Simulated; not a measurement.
# Tb: optical spectrum from first principles, part 2 of 2

What colour and refractive index does Tb have at this level of theory?

DFT, PBE, plane-wave PAW, default files, scalar-relativistic, independent-particle optical response without local fields.

So far. Step 2 (Ground state and bands): There are states at the Fermi level within the smearing, so the occupations stay smeared and the carriers get a Drude term. The cell is left with a pressure of 0.4 GPa, as it stands unrelaxed at this level.

In doubt: a part-filled 4f shell, where there is one, can sit in one of many states, so energies may not be the lowest and differences between runs may mislead.

### Step 3. Spectrum

The spectrum is a sum over vertical transitions between filled and empty bands at the fixed density, so many empty bands are needed.

This step: DFT, PBE, plane-wave PAW, default files, scalar-relativistic, independent-particle optical response without local fields.

Input file input.yaml:

```yaml
crystal:
  lattice:
    - [3.601, 0.0, 0.0]
    - [-1.8005, 3.118557479, 0.0]
    - [0.0, 0.0, 5.6936]
  atoms:
    - { symbol: Tb, position: [0.6666666667, 0.3333333333, 0.75], spin: 6.0 }
    - { symbol: Tb, position: [0.3333333333, 0.6666666667, 0.25], spin: 6.0 }
magnetization:
  spin_polarized: true
kpoints:
  mp_grid: { grid: [9, 9, 5] }
scf:
  occupations: { method: fermi_dirac, width: 0.05 }
hamiltonian:
  xc: pbe
  pseudopotentials: { kind: paw }
output:
  optics:
    e_range: [0, 20]
    de: 0.05
    sigma: 0.15
    drude_damping: 0.03
    nscf_kmesh: { grid: [12, 12, 6] }
    bands: { spectra_wanted_up_to: 20 }
```

Run with:

```bash
$ dft run input.yaml --threads 4 --pin off --max-ram 8192MiB --backend cpu --events-out ev --progress --plain --runs-dir out
```

Numbers of over 12 decimals in the logs are rounded to 6 here.

Output:

```text
[...]
Crystal: 2 atoms, lattice volume = 63.939 Å³
Basis set: ecut = 420 eV, 1231 PW (Γ)
Bands: 30, of which v1, the nominal top of the filled ones, is band 19 counted from 1 (18 counted from 0)
Symmetry: 24 space group operations
[...]
k-points: 36 of 405
[...]
SCF iter   1: F=—  HF=-19889.781650 eV  |F-HF|=—  |Δ(HF+E_count)|=         —  Δρ=3.38e-2 (↑5.28e-3 ↓3.38e-2)  dr2=6.40e-1  dr2_m=1.77e-1  M=11.458 μB ∫|m|=11.462 μB  β_m=0.30  ethr=3.10e-3  ⟨swp⟩=5.5  Hψ=8034  notcnv=0  defer=21
[...]
SCF iter  26: F=-19887.389008 eV  HF=-19887.389008 eV  |F-HF|=3.64e-12  |Δ(HF+E_count)|=  1.46e-11  Δρ=4.21e-8 (↑8.19e-9 ↓4.21e-8)  dr2=5.26e-13  dr2_m=2.54e-13  M=12.032 μB ∫|m|=12.036 μB  ethr=1.00e-12  ⟨swp⟩=2.8  Hψ=6174  notcnv=0
SCF 1 converged in 26 iterations: F = -19887.389008 eV  dr2 = 5.26e-13
[...]
NSCF: frozen V_eff on 76 k-points
output.optics: what the bands over the 63 summed would add to eps1, eps2 and the energy-loss function is held between a lower and an upper bound (7 Lanczos steps). eps1, eps2 and their loss function (loss_summed_bands) are given on every row as the summed bands alone make them. Along an axis, on a row where the two bounds hold the loss function to about 1 % of the greater of itself and 0.5 % of |1/eps|, its cell (loss_completed) is given, with the completed eps1 and eps2 that it is formed of (a cell that is left empty reads nan in the table and null in the record). The two bounds hold it so along every axis on all 400 rows up to 20.000 eV. [rest of the remark cut]
SCF converged after 26 iterations
Magnetization: 12.0321 μB (25.0161 up, 12.9839 down)
Absolute magnetization: 12.0358 μB (∫|ρ↑−ρ↓|)
[...]
Per-site moments (μB) at R_I (Å): [(5.932392, 1.454124), (5.932392, 1.454124)]
Free energy (F): -19887.389008 eV
[...]
Internal energy: -19887.288609 eV  (E = F + TS)
E sigma→0 (E₀):  -19887.338808 eV
Entropy (-TS):   -0.100399 eV (-50.200 meV/atom)
Fermi energy:    12.361652 eV
[...]
--- Band table (eV; the first three rows and the last of 72) ---
  k-point 0 ↑: bands = [... 15 lower, 8.2740, 8.2740, 8.2751, 8.2808, 8.5374, 8.5478, 8.7327, 8.8408, ... 7 higher]
  k-point 1 ↑: bands = [... 15 lower, 8.2756, 8.2781, 8.2781, 8.2802, 8.5380, 8.5458, 8.7416, 8.8273, ... 7 higher]
  k-point 2 ↑: bands = [... 15 lower, 8.2762, 8.2770, 8.2788, 8.4635, 8.5413, 8.5481, 8.7680, 8.7957, ... 7 higher]
  k-point 35 ↓: bands = [... 15 lower, 12.4622, 12.8681, 12.8681, 12.8689, 12.8858, 13.0095, 13.0095, 13.0483, ... 7 higher]
```

The job ended after 4.9 min (4 threads of Intel Xeon at 2.50GHz (Skylake/Cascade Lake), shared host; peak memory 2.3 GiB).

This step gave:

* magnetization: 12.03 μB
* absolute magnetization: 12.04 μB
* site moments: 5.932, 5.932 μB
* main peak of the optical conductivity above 1 eV, first axis: 1.931 eV
* centre of weight of the strongest loss peak in the window: 11.47 eV
* Drude plasma energy, first axis: 2.939 eV
* bands summed: 63
* spectra valid up to: 29.64 eV
* program's estimate of the k-sum error in Im epsilon: 0.11 %
* electrons in the f-sum: 22.80

Table of Im ε by photon energy; read off at these points:

| photon energy (eV) | E ∥ x or y | E ∥ z |
| --- | --- | --- |
| 1 | 34.0 | 31.9 |
| 2 | 21.9 | 18.1 |
| 3 | 9.71 | 12.9 |
| 4 | 5.65 | 5.17 |
| 5 | 3.40 | 2.66 |
| 6 | 2.51 | 2.50 |
| 7 | 2.36 | 1.52 |
| 8 | 2.71 | 2.49 |
| 9 | 1.26 | 1.55 |
| 10 | 0.805 | 0.778 |
| 11 | 0.486 | 0.502 |
| 12 | 0.420 | 0.489 |
| 13 | 0.331 | 0.339 |
| 14 | 0.267 | 0.256 |
| 15 | 0.205 | 0.188 |
| 16 | 0.155 | 0.209 |
| 17 | 0.140 | 0.163 |
| 18 | 0.127 | 0.113 |
| 19 | 0.123 | 0.0960 |
| 20 | 0.108 | 0.0816 |

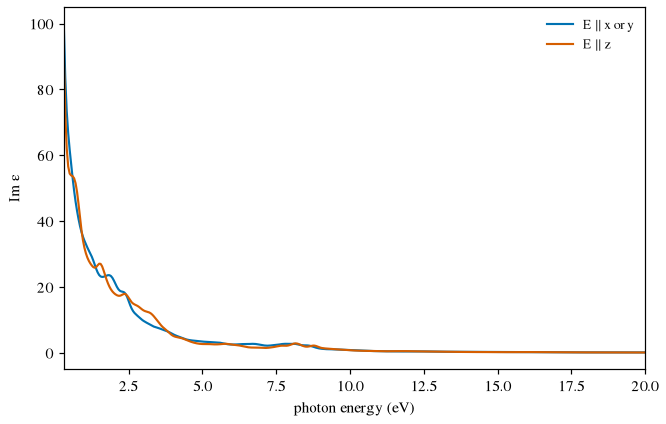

Im ε against photon energy.

Table of Re ε by photon energy:

| photon energy (eV) | E ∥ x or y | E ∥ z |
| --- | --- | --- |
| 2 | -4.71 | -4.56 |
| 4 | -4.31 | -6.14 |
| 6 | -1.09 | -1.78 |
| 8 | -0.653 | 0.0816 |
| 10 | -0.563 | -0.582 |
| 12 | 0.298 | 0.247 |
| 14 | 0.649 | 0.639 |
| 16 | 0.990 | 1.00 |
| 18 | 1.33 | 1.31 |
| 20 | 1.85 | 1.89 |

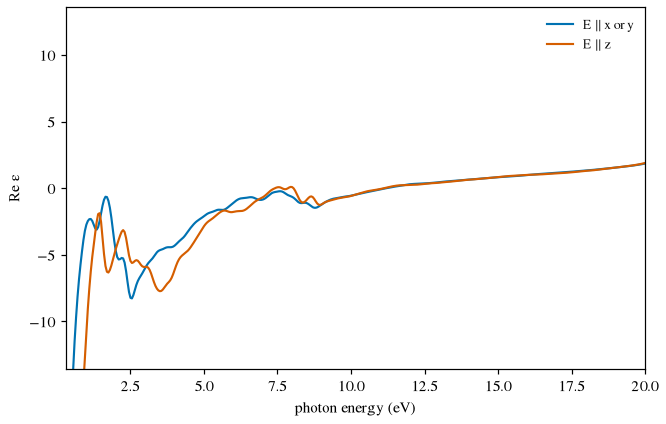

Re ε, plotted against photon energy. Below 1 eV the curve runs off the scale.

Table of refractive index n and extinction k by photon energy:

| photon energy (eV) | n, E ∥ x or y | k, E ∥ x or y | n, E ∥ z | k, E ∥ z |
| --- | --- | --- | --- | --- |
| 2 | 2.97 | 3.68 | 2.66 | 3.41 |
| 4 | 1.18 | 2.39 | 0.971 | 2.66 |
| 6 | 0.908 | 1.38 | 0.802 | 1.56 |
| 8 | 1.03 | 1.31 | 1.13 | 1.10 |
| 10 | 0.458 | 0.879 | 0.441 | 0.882 |
| 12 | 0.637 | 0.330 | 0.630 | 0.388 |
| 14 | 0.822 | 0.162 | 0.815 | 0.157 |
| 16 | 0.998 | 0.0777 | 1.01 | 0.104 |
| 18 | 1.16 | 0.0548 | 1.14 | 0.0491 |
| 20 | 1.36 | 0.0398 | 1.38 | 0.0296 |

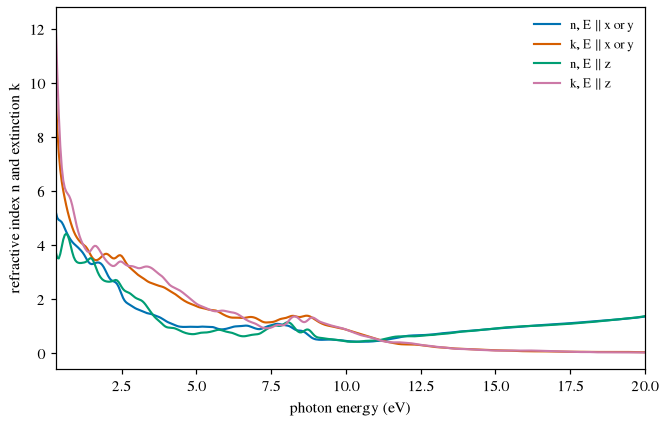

Refractive index n and extinction k, plotted against photon energy.

The reflectivity at normal incidence has structure finer than the step of the table below, so its rows give means over 2 eV, whole bins alone (the curve runs from 0.3 to 20 eV). Peaks (eV: height): E ∥ x or y 8.9: 46.0; E ∥ z 3.9: 65.1, 9.0: 41.4.

Reflectivity at normal incidence against photon energy; means over each step:

| photon energy (eV) | E ∥ x or y (%) | E ∥ z (%) |
| --- | --- | --- |
| 2 | 59.6 | 59.1 |
| 4 | 52.8 | 61.4 |
| 6 | 35.5 | 43.3 |
| 8 | 32.3 | 26.8 |
| 10 | 35.6 | 34.8 |
| 12 | 11.2 | 11.1 |
| 14 | 2.00 | 2.15 |
| 16 | 0.245 | 0.272 |
| 18 | 0.635 | 0.558 |

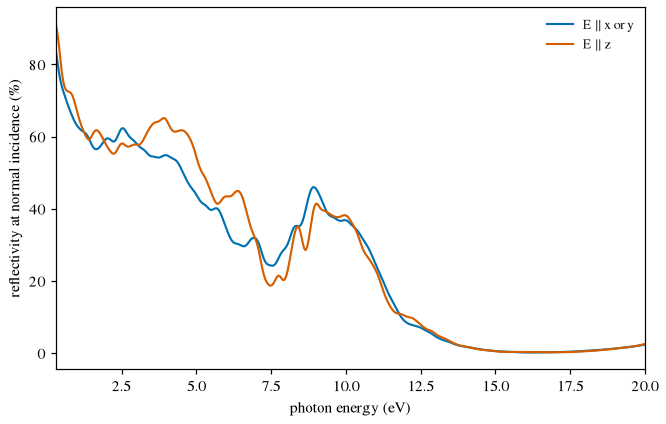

Reflectivity at normal incidence against photon energy.

Values under 1 per cm are given as 1. The absorption coefficient by photon energy:

| photon energy (eV) | E ∥ x or y (1/cm) | E ∥ z (1/cm) |
| --- | --- | --- |
| 2 | 7.5e5 | 6.9e5 |
| 4 | 9.7e5 | 1.1e6 |
| 6 | 8.4e5 | 9.5e5 |
| 8 | 1.1e6 | 8.9e5 |
| 10 | 8.9e5 | 8.9e5 |
| 12 | 4.0e5 | 4.7e5 |
| 14 | 2.3e5 | 2.2e5 |
| 16 | 1.3e5 | 1.7e5 |
| 18 | 1.0e5 | 89660 |
| 20 | 80625 | 60098 |

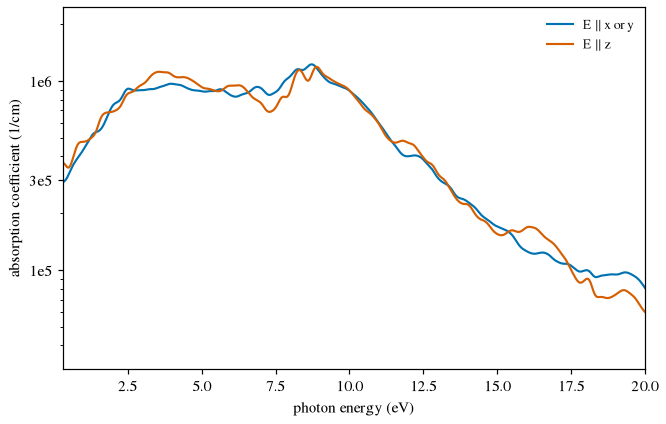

Absorption coefficient against photon energy.

Optical constants at common wavelengths, from n + ik = √ε:

| wavelength (nm) | n xy | k xy | R (%) xy | 1/α xy | n z | k z | R (%) z | 1/α z |
| --- | --- | --- | --- | --- | --- | --- | --- | --- |
| 1550 | 4.20 | 4.835 | 66.7 | 26 nm | 3.98 | 5.681 | 72.1 | 22 nm |
| 1064 | 3.77 | 4.075 | 61.7 | 21 nm | 3.35 | 4.136 | 62.8 | 20 nm |
| 800 | 3.31 | 3.502 | 57.1 | 18 nm | 3.43 | 3.933 | 60.9 | 16 nm |
| 633 | 3.07 | 3.679 | 59.2 | 14 nm | 2.67 | 3.467 | 58.1 | 15 nm |
| 532 | 2.59 | 3.558 | 59.5 | 12 nm | 2.70 | 3.297 | 56.0 | 13 nm |
| 405 | 1.62 | 2.895 | 57.5 | 11 nm | 2.00 | 3.151 | 57.7 | 10 nm |
| 193 | 1.00 | 1.315 | 30.1 | 12 nm | 0.66 | 1.421 | 44.8 | 11 nm |

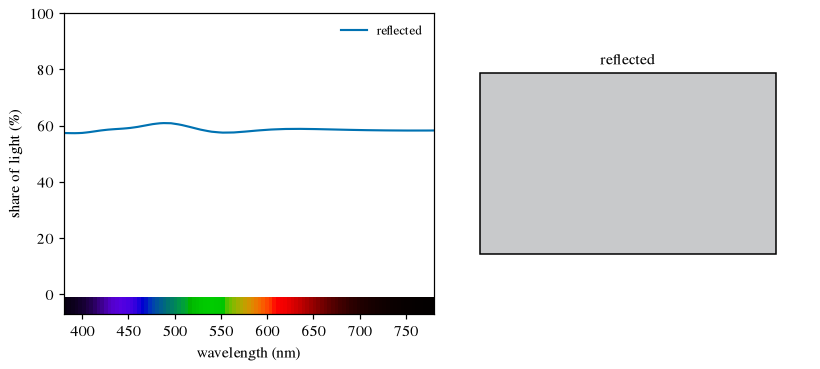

Light reflected across the visible range, with the colour that it makes of daylight (sRGB).

In reflection the computed colour is light grey: x = 0.311, y = 0.327, luminous reflectivity 58 %.

### Step 4. Summary of results

| Item | Value |
| --- | --- |
| gap on the path | 0 eV |
| main peak of the optical conductivity above 1 eV, first axis | 1.93 eV |
| Drude plasma energy, first axis | 2.94 eV |
| centre of weight of the strongest loss peak in the window, first axis | 11.5 eV |

In words: At this level (PBE, independent particles) Tb is a metal with a Drude plasma energy of 2.9 eV along x, 2.9 eV along y and 3.9 eV along z; it reflects 59 % at 550 nm for E ∥ x. Along x the bare Drude plasma energy is 2.9 eV; Re ε first rises through zero at 11.20 eV, higher, since interband strength adds to the carriers'. The strongest loss structure up to 20 eV has its centre of weight at 11.5 eV; a free-electron gas of the 22.8 electrons in the f-sum would put its plasmon at 22.2 eV. In reflection the computed colour is light grey: x = 0.311, y = 0.327, luminous reflectivity 58 %. In the base run ε includes the program's bounded estimate of what the bands above those summed add. The carriers' damping of 0.03 eV is typed, not computed; at 0.8 eV the carriers give 1 % of Im ε along the first axis; the rest comes from the sum over bands, which at low energy also holds close bands and the noise of the mesh. Open f shells are treated without a Hubbard term, which puts f bands too near the Fermi level. Spin-orbit coupling is left out although heavy atoms are present. The magnetic state comes from one start and need not be the lowest. The Fermi-Dirac width of 0.05 eV acts as an electron temperature of 580 K in the carriers' term. Besides steps told in other documents, this task had 1 step that ran out of time; those not told in a step above aren't shown.

[Logs are printed without paths, hosts, clocks, repeated set-up lines and the standing remarks that a program may print on its own settings, such as how far it seeks lower states.]

[Hosts, paths, dates, database ids (printed as entryN), source tags and the programs' standing remarks are cut or masked in the printed files.]
